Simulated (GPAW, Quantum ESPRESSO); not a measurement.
**Core-hole calculation of the Ti L₃ edge in TiSe2 (P-3m1)**

What does one-electron theory with a core hole give for the Ti L₃ edge of TiSe2 (P-3m1)?

Method: X-ray absorption from dipole matrix elements to empty bands, plane-wave PAW PBE, in GPAW 26.7.0.

### Step 1. Set-up

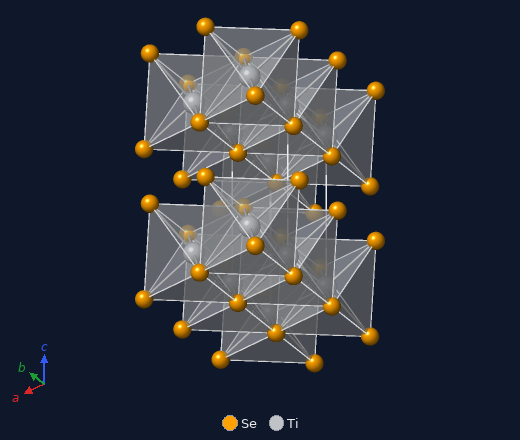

The starting structure, seen from a free direction (selenium orange, titanium light grey). 1×2×1 cells are drawn. Some periodic images of atoms are drawn too.

As a file:

```xyz
3
Lattice="3.5360 0.0000 0.0000 -1.7680 3.0623 0.0000 0.0000 0.0000 6.0040" Properties=species:S:1:pos:R:3 pbc="T T T"
Se    1.7680    1.0208    4.4718
Se    0.0000    2.0415    1.5322
Ti    0.0000    0.0000    0.0000
```

### Step 2. Ground state of the crystal

A plain self-consistent run shows whether there is a gap, which decides the set-up of the core-hole run.

File scf.py:

```python
import numpy as np
from ase import Atoms
from ase.parallel import parprint, paropen
from gpaw import GPAW, PW, FermiDirac, Mixer, MixerDif, setup_paths
from gpaw.test import gen
setup_paths.insert(0, '.')
gen('Ti', name='nch2p', xcname='PBE', corehole=(2, 1, 0), write_xml=True)
from gpaw.mpi import world
world.barrier()

atoms = Atoms('Se2Ti',
    cell=[[3.536, 0, 0],
     [-1.768, 3.06226583, 0],
     [0, 0, 6.004]],
    scaled_positions=[[0.66666667, 0.33333333, 0.7448],
     [0.33333333, 0.66666667, 0.2552],
     [0, 0, 0]],
    pbc=True)
atoms.calc = calc = GPAW(legacy_gpaw=True, mode=PW(500, force_complex_dtype=True), xc='PBE', setups={2: 'nch2p'},
    kpts={'size': (8, 8, 4), 'gamma': True}, occupations=FermiDirac(0.05),
    charge=0, mixer=Mixer(0.1, 5, 50), maxiter=150,
    convergence={'density': 0.0001, 'eigenstates': 1e-6}, txt='scf.txt')
energy = atoms.get_potential_energy() + calc.get_reference_energy()
ef = calc.get_fermi_level()
out = dict(energy=energy, fermi=ef, forces=atoms.get_forces().tolist())
parprint(f'all-electron energy {energy:.4f} eV, Fermi level {ef:.4f} eV')
ev = np.array([[calc.get_eigenvalues(k, s) for k in range(len(calc.get_ibz_k_points()))] for s in range(calc.get_number_of_spins())])
out['homo'], out['lumo'], out['counts'] = ev[ev < ef].max(), ev[ev > ef].min(), sorted(set((ev < ef).sum((0, 2)).tolist()))
out['filled'] = (ev[:, 0] < ef).sum(1).tolist()
import json
with paropen('out.json', 'w') as f:
    json.dump(out, f)
```

Run with:

```
$ OMP_NUM_THREADS=1 mpirun -n 4 gpaw python scf.py
```

Numbers of over 12 decimals in the logs are rounded to 6 here.

The log of the run:

```text
Input parameters:
  convergence: {density: 0.0001,
                eigenstates: 1e-06}
  kpts: {gamma: True,
         size: (8, 8, 4)}
  maxiter: 150
  mixer: {backend: pulay,
          beta: 0.1,
          method: separate,
          nmaxold: 5,
          weight: 50}
  mode: {ecut: 500.0,
         force_complex_dtype: True,
         name: pw}
  occupations: {fixmagmom: False,
                name: fermi-dirac,
                width: 0.05}
  setups: {2: nch2p}
  xc: PBE

Initialize ...

[... PAW data sets ...]

Reference energy: -155431.079010  # eV

Spin-paired calculation

[... convergence settings ...]
Symmetries present (total): 8
  [... symmetry matrices ...]

256 k-points: 8 x 8 x 4 Monkhorst-Pack grid + [1/16,1/16,1/8]
50 k-points in the irreducible part of the Brillouin zone
       k-points in crystal coordinates                weights
   0:     0.00000000    0.00000000    0.00000000          1/256
   1:     0.00000000    0.00000000    0.25000000          2/256
   2:     0.00000000    0.00000000    0.50000000          1/256
   3:     0.12500000    0.00000000   -0.25000000          6/256
   4:     0.12500000    0.00000000    0.00000000          6/256
   5:     0.12500000    0.00000000    0.25000000          6/256
   6:     0.12500000    0.00000000    0.50000000          6/256
   7:     0.12500000    0.12500000    0.00000000          6/256
   8:     0.12500000    0.12500000    0.25000000          8/256
   9:     0.12500000    0.12500000    0.50000000          6/256
          ...
  49:     0.50000000    0.50000000    0.50000000          3/256

Wave functions: Plane wave expansion
  Cutoff energy: 500.000 eV
  Number of coefficients (min, max): 1633, 1672
  Pulay-stress correction: 0.000000 eV/Ang^3 (de/decut=0.000000)
  Using FFTW library
  Wavefunction extrapolation:
    Improved wavefunction reuse through dual PAW basis

Occupation numbers: Fermi-Dirac:
  width: 0.0500  # eV

Eigensolver
   Davidson(niter=2)

Densities:
  Coarse grid: 20*20*32 grid
  Fine grid: 40*40*64 grid
  Total Charge: 0.000000

Density mixing:
  Method: separate
  Backend: pulay
  Linear mixing parameter: 0.1
  old densities: 5
  Width of damping distribution: 1.1
  Damping of long wavelength oscillations: 50

[... Hamiltonian set-up ...]
Number of atoms: 3
Number of atomic orbitals: 21
Number of bands in calculation: 19
Number of valence electrons: 24
Bands to converge: occupied

... initialized

Initializing position-dependent things.

Density initialized from atomic densities
Creating initial wave functions:
  19 bands from LCAO basis set

            Se

         Se

       Ti

Atomic positions and initial magnetic moments

Positions:
   0 Se     1.768000    1.020755    4.471779    ( 0.0000,  0.0000,  0.0000)
   1 Se    -0.000000    2.041511    1.532221    ( 0.0000,  0.0000,  0.0000)
   2 Ti     0.000000    0.000000    0.000000    ( 0.0000,  0.0000,  0.0000)

Unit cell:
           periodic     x           y           z      points  spacing
  1. axis:    yes    3.536000    0.000000    0.000000    20     0.1531
  2. axis:    yes   -1.768000    3.062266    0.000000    20     0.1531
  3. axis:    yes    0.000000    0.000000    6.004000    32     0.1876

  Lengths:   3.536000   3.536000   6.004000
  Angles:   90.000000  90.000000 120.000000

Effective grid spacing dv^(1/3) = 0.1719

iter:   1   -17.327727
iter:   2   -17.127505   -1.99  -1.21
iter:   3   -17.017123   -2.45  -1.30
iter:   4   -16.963518   -2.15  -1.40
iter:   5   -17.026666   -2.16  -1.66
iter:   6   -16.975563   -2.40  -1.87
iter:   7   -16.975779   -3.71  -2.77
iter:   8   -16.975608c  -4.15  -2.82
iter:   9   -16.975384c  -4.87  -3.01
iter:  10   -16.975338c  -5.25  -3.40
iter:  11   -16.975327c  -6.36c -3.74
iter:  12   -16.975312c  -6.51c -3.83
iter:  13   -16.975314c  -7.35c -4.35c

Converged after 13 iterations.

Dipole moment: (-0.000000, 0.000000, -0.000000) |e|*Ang

Energy contributions relative to reference atoms: (reference = -155431.079010)

Kinetic:        +25.389765
Potential:      -26.303652
External:        +0.000000
XC:             -16.000710
Entropy (-ST):   -0.008232
Local:           -0.056602
SIC:             +0.000000
--------------------------
Free energy:    -16.979430
Extrapolated:   -16.975314

Showing only first 2 kpts
 Kpt  Band  Eigenvalues  Occupancy
  0    10      6.78816    0.00043
  0    11      6.80061    0.00034
  0    12      6.82564    0.00020
  0    13      6.82824    0.00019

  1    10      6.67399    0.00421
  1    11      6.70991    0.00206
  1    12      6.79676    0.00036
  1    13      6.82299    0.00021

Fermi level: 6.36595

No gap
No difference between direct/indirect transitions

Forces in eV/Ang:
  0 Se   -0.00000    0.01982   -0.10454
  1 Se   -0.00000   -0.01982    0.10454
  2 Ti    0.00000    0.00000    0.00000
Scalar-relativistic atomic PBE calculation for Ti (Titanium, Z=22)
Core hole in 2p state (2p occupation: 6.0)
600 radial gridpoints.
|------------------------------------------------|
|------------------------------------------------|
[... the atom generator's iteration count ...]

Energy contributions:
-------------------------
Kinetic:     +860.511654
XC:           -41.917692
Potential:  -1672.060769
-------------------------
Total:       -853.466807

state      eigenvalue         ekin         rmax
-----------------------------------------------
1s^2.0 :  -178.884102   236.117456        0.046
2s^2.0 :   -19.728922    40.906723        0.269
2p^6.0 :   -16.326572    39.665249        0.220
3s^2.0 :    -2.301366     8.380954        0.869
3p^6.0 :    -1.428160     7.112963        0.902
3d^2.0 :    -0.156485     3.683416        0.981
4s^2.0 :    -0.164137     0.832643        2.921
4p^0.0 :    -0.053893     0.437167        3.813
-----------------------------------------------
(units: Bohr and Hartree)

Generating PAW setup
Kinetic energy of the core from tauc = 796.397006
Cutoffs:
rc(s)=2.400
rc(p)=2.000
rc(d)=2.000
rc(vbar)=1.800
rc(comp)=2.300
rc(nct)=2.400

Kinetic energy of the core states: 792.039849
Charge: 0.0
Core electrons: 10.0
Valence electrons: 12.0
Pseudo-core charge: 0.000001
Shape function alpha=1.890
Pseudo-electron charge 6.356241
state    eigenvalue         norm
--------------------------------
3s(2) :    -2.301366     0.296262
4s(2) :    -0.164137     0.992018
3p(6) :    -1.428160     0.433832
4p(0) :    -0.053893     0.982293
3d(2) :    -0.156485     0.588344
*d    :     0.843515
--------------------------------

Diagonalizing with gridspacing h=0.050

state   all-electron     PAW
-------------------------------
3s:      -2.301366    -2.301666
3p:      -1.428160    -1.428851
3d:      -0.156485    -0.156983
*f:                    0.063889
-------------------------------
all-electron energy -155448.0543 eV, Fermi level 6.3660 eV
```

The job ended after 9.3 s (4 MPI ranks of Arm Neoverse V1, shared host; peak memory 0.19 GiB; 37 s of CPU time).

The mesh shows no gap, so the system is treated as a metal and the core electron is put at the Fermi level (neutral cell).

### Step 3. Spectrum without a core hole, Ti atom 3

This cheap baseline ignores the attraction of the hole: it shows the absorber's empty states as they are in the ground state. The data set with a hole of occupation 0 only carries the core orbital.

The absorber has 6 Se at 2.55 Å (octahedral, site symmetry -3m).

File xas.py:

```python
import numpy as np
from ase import Atoms
from ase.parallel import parprint, paropen
from gpaw import GPAW, PW, FermiDirac, Mixer, MixerDif, setup_paths
from gpaw.test import gen
setup_paths.insert(0, '.')
gen('Ti', name='nch2p', xcname='PBE', corehole=(2, 1, 0), write_xml=True)
from gpaw.mpi import world
world.barrier()

atoms = Atoms('Se2Ti',
    cell=[[3.536, 0, 0],
     [-1.768, 3.06226583, 0],
     [0, 0, 6.004]],
    scaled_positions=[[0.66666667, 0.33333333, 0.7448],
     [0.33333333, 0.66666667, 0.2552],
     [0, 0, 0]],
    pbc=True)
atoms.calc = calc = GPAW(legacy_gpaw=True, mode=PW(500, force_complex_dtype=True), xc='PBE', setups={2: 'nch2p'},
    kpts={'size': (11, 11, 6), 'gamma': True}, occupations=FermiDirac(0.1),
    charge=0, mixer=Mixer(0.1, 5, 50), maxiter=150,
    convergence={'density': 0.0001, 'eigenstates': 1e-6}, txt='scf.txt')
energy = atoms.get_potential_energy() + calc.get_reference_energy()
ef = calc.get_fermi_level()
out = dict(energy=energy, fermi=ef, forces=atoms.get_forces().tolist())
parprint(f'all-electron energy {energy:.4f} eV, Fermi level {ef:.4f} eV')
ev = np.array([[calc.get_eigenvalues(k, s) for k in range(len(calc.get_ibz_k_points()))] for s in range(calc.get_number_of_spins())])
out['homo'], out['lumo'], out['counts'] = ev[ev < ef].max(), ev[ev > ef].min(), sorted(set((ev < ef).sum((0, 2)).tolist()))
out['filled'] = (ev[:, 0] < ef).sum(1).tolist()

from ase.units import Ha
from gpaw.xas import dipole_matrix_elements
nb = int(calc.get_number_of_electrons() / 2) + 47
top, nb = nb, nb + 8 + nb // 12
nscf = calc.fixed_density(kpts={'size': (10, 10, 5), 'gamma': True}, nbands=nb,
    convergence={'bands': top, 'eigenstates': 5e-3}, maxiter=60, txt='nscf.txt')
cell = atoms.cell.array
ops = [cell.T @ U.T @ np.linalg.inv(cell.T) for U in nscf.wfs.kd.symmetry.op_scc]
E = np.arange(-25, 34, 0.1)
fwhm = np.interp(E, [4, 25], [0.9, 3.5])
Y, X, zero, highest = 0, 0, 1e9, 1e9
for spin in range(nscf.get_number_of_spins()):
    wfs = nscf.wfs
    mine = wfs.bd.get_slice()  # this rank's bands
    A = dipole_matrix_elements(wfs.setups[2])
    eps = np.zeros((wfs.kd.nibzkpts, nb))
    d = np.zeros((3, A.shape[1], wfs.kd.nibzkpts, nb), complex)
    for kpt in wfs.kpt_u:
        if kpt.s == spin and 2 in kpt.P_ani:
            eps[kpt.k, mine] = kpt.eps_n * Ha
            d[:, :, kpt.k, mine] = (kpt.weight * wfs.nspins / 2) ** 0.5 * np.inner(A, kpt.P_ani[2])
    world.sum(eps)
    world.sum(d)
    T = np.einsum('amkn,bmkn->abkn', d, d.conj()).real
    T = sum(np.einsum('ai,ijkn,bj->abkn', R, T, R) for R in ops) / len(ops)
    empty = eps > ef
    zero, highest = min(zero, eps[empty].min()), min(highest, eps[:, top - 1].min())
    lines = [(eps, T, empty)] if spin == 0 else lines + [(eps, T, empty)]
for eps, T, empty in lines:
    f = np.einsum('aakn->akn', T).reshape(3, -1)
    x = eps.ravel() - zero
    w = np.interp(x, E, fwhm) / 2.35482
    g = np.exp(-0.5 * ((E[:, None] - x) / w) ** 2) / (w * (2 * np.pi) ** 0.5)
    Y = Y + (f * empty.ravel()) @ g.T
    X = X + (f * ~empty.ravel()) @ g.T
out.update(E=E.round(2).tolist(), xas=Y.tolist(), xes=X.tolist(), zero=zero, valid=highest - zero, nk=len(eps), nb=nb)
for i in range(0, len(E), 10):
    parprint(f'{E[i]:7.2f}', *(f'{v:10.3e}' for v in Y[:, i]))
import json
with paropen('out.json', 'w') as f:
    json.dump(out, f)
```

Run with:

```
$ OMP_NUM_THREADS=1 mpirun -n 4 gpaw python xas.py
```

The log of the run:

```text
Input parameters:
  convergence: {density: 0.0001,
                eigenstates: 1e-06}
  kpts: {gamma: True,
         size: (11, 11, 6)}
  maxiter: 150
  mixer: {backend: pulay,
          beta: 0.1,
          method: separate,
          nmaxold: 5,
          weight: 50}
  mode: {ecut: 500.0,
         force_complex_dtype: True,
         name: pw}
  occupations: {fixmagmom: False,
                name: fermi-dirac,
[...]
*d    :     0.843515
--------------------------------

Diagonalizing with gridspacing h=0.050

state   all-electron     PAW
-------------------------------
3s:      -2.301366    -2.301666
3p:      -1.428160    -1.428851
3d:      -0.156485    -0.156983
*f:                    0.063889
-------------------------------
all-electron energy -155448.0586 eV, Fermi level 6.3128 eV
[...]
32.00  2.790e-04  2.894e-04  2.557e-04
  33.00  2.796e-04  2.901e-04  2.576e-04
[key lines of the parts left out:]
Converged after 14 iterations.
Dipole moment: (-0.000000, 0.000000, -0.000000) |e|*Ang
Free energy:    -16.993556
Fermi level: 6.31285
```

Run time: 38 s. Hardware: 4 MPI ranks; peak memory 0.32 GiB.

The Ti L₃ spectrum, Ti atom 3, no core hole (energy from the lowest empty level; intensity scaled to a mean of 1 over the first 20 eV; polarised curves are means over the symmetry-equivalent atoms):

```csv
E (eV),isotropic,ε ⊥ c,ε ∥ c
-2.0,0.00,0.00,0.00
-0.5,0.17,0.15,0.20
1.0,4.71,5.09,3.94
2.5,2.72,2.46,3.23
4.0,1.06,1.02,1.14
5.5,0.06,0.07,0.05
7.0,0.33,0.36,0.28
8.5,0.58,0.61,0.50
10.0,0.50,0.48,0.54
11.5,0.45,0.44,0.48
13.0,0.35,0.36,0.33
14.5,0.30,0.30,0.28
16.0,0.35,0.34,0.37
17.5,0.37,0.37,0.38
19.0,0.36,0.37,0.35
20.5,0.36,0.36,0.37
22.0,0.33,0.33,0.34
23.5,0.32,0.32,0.33
25.0,0.33,0.33,0.33
26.5,0.34,0.34,0.35
28.0,0.35,0.34,0.35
29.5,0.35,0.35,0.35
31.0,0.35,0.36,0.34
```

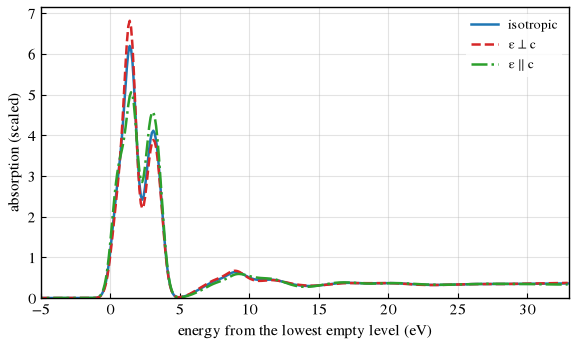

The Ti L₃ edge, Ti atom 3, no core hole: main maxima at 1.4, 3.1 and 9.0 eV.

Main maxima below 30 eV (height): 1.4 eV (6.19), 3.1 eV (4.11) and 9.0 eV (0.64). At an L edge the dipole rule selects empty d (and weakly s) states on the absorber, and the strong line at the onset measures the empty part of its d band. 2p–3d multiplets, which reshape such L edges, aren't in a one-electron spectrum.

The same matrix elements for filled bands give the Ti L₃ emission of Ti atom 3 (ground-state approximation; energy from the lowest empty level, largest value 1):

```csv
E (eV),emission
-24.0,0.00
-22.5,0.00
-21.0,0.00
-19.5,0.00
-18.0,0.00
-16.5,0.00
-15.0,0.00
-13.5,0.01
-12.0,0.02
-10.5,0.00
-9.0,0.00
-7.5,0.00
-6.0,0.00
-4.5,0.18
-3.0,0.56
-1.5,0.42
0.0,0.11
1.5,0.00
3.0,0.00
```

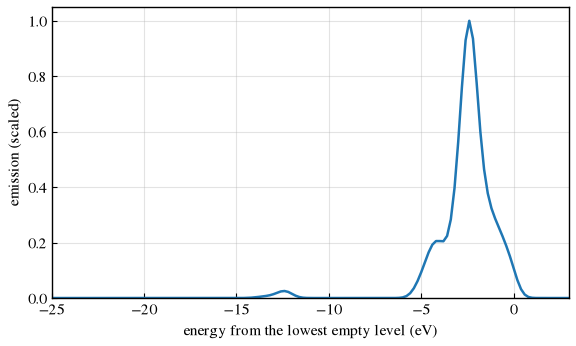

X-ray emission from the filled bands.

Emission maxima: -2.4 eV (1.00).

### Step 4. Supercell without a hole, the energy reference

The photon energy needs a difference of total energies, so the cell and mesh of the coming hole run are first run without a hole.

Changes to scf.py since step 2:

```diff
@@ -10,12 +10,18 @@
 
-atoms = Atoms('Se2Ti',
-    cell=[[3.536, 0, 0],
-     [-1.768, 3.06226583, 0],
-     [0, 0, 6.004]],
-    scaled_positions=[[0.66666667, 0.33333333, 0.7448],
-     [0.33333333, 0.66666667, 0.2552],
-     [0, 0, 0]],
+atoms = Atoms('Se6Ti3',
+    cell=[[0, 0, -6.004],
+     [5.304, -3.06226583, 0],
+     [-5.304, -3.06226583, 0]],
+    scaled_positions=[[0.2552, 0, 0.66666667],
+     [0.2552, 0.66666667, 0],
+     [0.2552, 0.33333333, 0.33333333],
+     [0.7448, 0.66666667, 0.66666667],
+     [0.7448, 0.33333333, 0],
+     [0.7448, 0, 0.33333333],
+     [0, 0, 0],
+     [0, 0.66666667, 0.33333333],
+     [0, 0.33333333, 0.66666667]],
     pbc=True)
-atoms.calc = calc = GPAW(legacy_gpaw=True, mode=PW(500, force_complex_dtype=True), xc='PBE', setups={2: 'nch2p'},
-    kpts={'size': (8, 8, 4), 'gamma': True}, occupations=FermiDirac(0.05),
+atoms.calc = calc = GPAW(legacy_gpaw=True, mode=PW(500, force_complex_dtype=True), xc='PBE', setups={6: 'nch2p'},
+    kpts={'size': (4, 5, 5), 'gamma': True}, occupations=FermiDirac(0.1),
     charge=0, mixer=Mixer(0.1, 5, 50), maxiter=150,
```

Run with:

```
$ OMP_NUM_THREADS=1 mpirun -n 4 gpaw python scf.py
```

The log of the run:

```text
Input parameters:
  convergence: {density: 0.0001,
                eigenstates: 1e-06}
  kpts: {gamma: True,
         size: (4, 5, 5)}
  maxiter: 150
  mixer: {backend: pulay,
          beta: 0.1,
          method: separate,
          nmaxold: 5,
          weight: 50}
  mode: {ecut: 500.0,
         force_complex_dtype: True,
         name: pw}
  occupations: {fixmagmom: False,
                name: fermi-dirac,
[...]
4s(2) :    -0.164137     0.992018
3p(6) :    -1.428160     0.433832
4p(0) :    -0.053893     0.982293
3d(2) :    -0.156485     0.588344
*d    :     0.843515
--------------------------------

Diagonalizing with gridspacing h=0.050

state   all-electron     PAW
-------------------------------
3s:      -2.301366    -2.301666
3p:      -1.428160    -1.428851
3d:      -0.156485    -0.156983
*f:                    0.063889
-------------------------------
all-electron energy -466344.1525 eV, Fermi level 6.3374 eV
[key lines of the parts left out:]
Converged after 15 iterations.
Dipole moment: (-0.000000, 0.000000, 0.000000) |e|*Ang
Free energy:    -50.956428
Fermi level: 6.33741
```

Elapsed: 44 s, on 4 MPI ranks; peak memory 0.29 GiB; 3 min of CPU time.

Reference energy: -466344.153 eV with the cores included.

(Continued in part 2 of 2.)

[Banner, clock and machine lines of the logs are left out without a mark of their own.]

[Logs are printed without paths, hosts, clocks, repeated set-up lines and the standing remarks that a program may print on its own settings, such as how far it seeks lower states.]

[Hosts, paths, dates, database ids (printed as entryN), source tags and the programs' standing remarks are cut or masked in the printed files.]

[Lists of maxima count a maximum above −3 eV only where it reaches 4 % of the highest in the window and stands out from its surroundings by 2 % of it (1.5 % where it reaches 55 %); shoulders and weaker maxima are passed over, and of the rest the first, up to two pre-edge ones and the few strongest are named.]

[This study's Quantum ESPRESSO runs used version 7.5.]
